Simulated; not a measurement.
# Single-point calculation of C2H7AlCl3P (charge −2)

C2H7AlCl3P (Al(PMe2H)Cl3), charge −2, computed with RKS wB97M-V/6-31++G**.

Some settings of this run were made unusual or wrong on purpose. The geometry comes from this level: PBE-D4/def2-SVP.

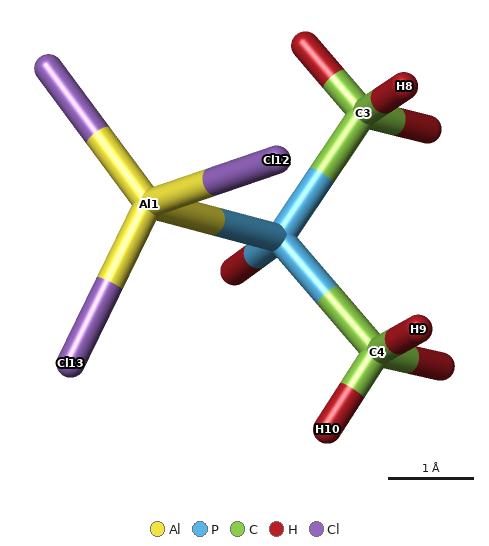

Figure 1. The structure (stick view, seen at a tilt; atoms are numbered from 1 in the order of the input). Sticks mark near contacts. Bond lengths as drawn: Al–Cl 2.13 to 2.15 Å, Al–P 2.42 Å, C–H 1.11 Å, C–P 1.83 Å and H–P 1.43 Å.

### The input
```yaml
crystal:
  periodic: [false, false, false]
  atoms:
    - {symbol: Al, position_ang: [-0.652572, -0.018595, -2.076661]}
    - {symbol: P, position_ang: [-0.460915, -0.024249, 0.338348]}
    - {symbol: C, position_ang: [0.507084, -1.462871, 0.930552]}
    - {symbol: C, position_ang: [0.376892, 1.491489, 0.936925]}
    - {symbol: H, position_ang: [-1.663990, -0.078826, 1.106720]}
    - {symbol: H, position_ang: [-0.027975, -2.386086, 0.633879]}
    - {symbol: H, position_ang: [0.662567, -1.445927, 2.026113]}
    - {symbol: H, position_ang: [1.481087, -1.444499, 0.402729]}
    - {symbol: H, position_ang: [1.352065, 1.557571, 0.415104]}
    - {symbol: H, position_ang: [-0.234199, 2.364796, 0.636123]}
    - {symbol: H, position_ang: [0.526713, 1.487367, 2.033353]}
    - {symbol: Cl, position_ang: [1.469227, 0.045810, -2.420937]}
    - {symbol: Cl, position_ang: [-1.719522, 1.786733, -2.464335]}
    - {symbol: Cl, position_ang: [-1.616462, -1.872703, -2.497903]}
basis:
  gaussian: {orbitals: "6-31++G**", fitting: {mean_field: cc-pVTZ-jkfit}}
total_charge: -2
hamiltonian: {xc: {name: wB97M-V}, pseudopotentials: {relativity: scalar}}
scf: {omitted_lower_state_checks: [starts]}
```

Launch command:
```bash
dft run in.yaml --threads 4 --pin off --events-out ev --progress --plain --max-ram 4787MiB
```

### Output
```
Functional definition: wB97M-V
  name "wB97M-V"
  cite "Mardirossian & Head-Gordon, J. Chem. Phys. 144, 214110 (2016) doi:10.1063/1.4952647"
  cite "Becke, J. Chem. Phys. 107, 8554 (1997) doi:10.1063/1.475007"
  cite "Vydrov & Van Voorhis, J. Chem. Phys. 133, 244103 (2010) doi:10.1063/1.3521275"
  # Of w^i u^j: cxij and so on, Table III.
  parameter omega = 0.3/bohr
  parameter cx = 0.15
  parameter cx01 = 1.007
  parameter cx10 = 0.259
  parameter css00 = 0.443
  parameter css04 = -1.437
  parameter css10 = -4.535
  parameter css20 = -3.390
  parameter css43 = 4.278
  parameter cos00 = 1.000
  parameter cos10 = 1.358
  parameter cos20 = 2.924
  parameter cos21 = -8.812
  parameter cos60 = -1.390
  parameter cos61 = 9.142
  parameter b = 6.0
  parameter c = 0.01
  gx(w, u) = 1 - cx + cx01*u + cx10*w
  gss(w, u) = css00 + css04*u^4 + css10*w + css20*w^2 + css43*w^4*u^3
  gos(w, u) = cos00 + cos10*w + (cos20 + cos21*u)*w^2 + (cos60 + cos61*u)*w^6
  exchange = spin_sum(e_x_unif_sr(omega)*gx(b97_w, b97_u_x)) + cx*exact_x_sr(omega) + exact_x_lr(omega)
  correlation = spin_sum(e_c_pw_mod_same_spin*gss(b97_w, b97_u_same))
      + integral(e_c_pw_mod_opposite_spin*gos(b97_w_opposite, b97_u_opposite)) + vv10(b, c)
these checks for a lower state are left out or cut short: starts
973 factors; integrals over basis functions are off by at most 1.8e-1 eV
973 factors; integrals over basis functions are off by at most 3.8e-4 eV
mean field evaluation 1: about -55767.8582 eV, gradient 4.1e1 eV
mean field evaluation 2: about -55770.0762 eV, gradient 3.4e1 eV
mean field evaluation 4: about -55773.3036 eV, gradient 9.6e-1 eV
mean field evaluation 8: about -55773.3584 eV, gradient 6.2e-2 eV
mean field evaluation 16: about -55773.3586 eV, gradient 4.6e-4 eV
mean field -55773.35857909 eV, -2049.6331232414 hartree, gradient 7.6e-5 eV, S^2 0.000000; 0 other end points of the search recorded, 0 dependent functions left out
reference -55773.35862490 eV, -2049.6331249246 hartree; 50, 50 occupied and 145, 145 virtual orbitals, 973 factors
Total energy: -55773.35862490 eV, -2049.6331249246 hartree
Relativity: scalar
Checks for a lower state left out: starts
```

### Outcome

- outcome: converged
- total energy: −55773.3586 eV
- SCF solution under orbital rotations: stable
- hardware: 4 threads of Intel Xeon @ 2.70GHz, 180 GiB of memory available, shared host
- wall time: 16 s (CPU time 58 s)
- peak memory: 1.1 GiB

### Diagnosis

The input was spoiled on purpose: charge. The run converged all the same; its numbers are those of the faulty input and shouldn't be used.
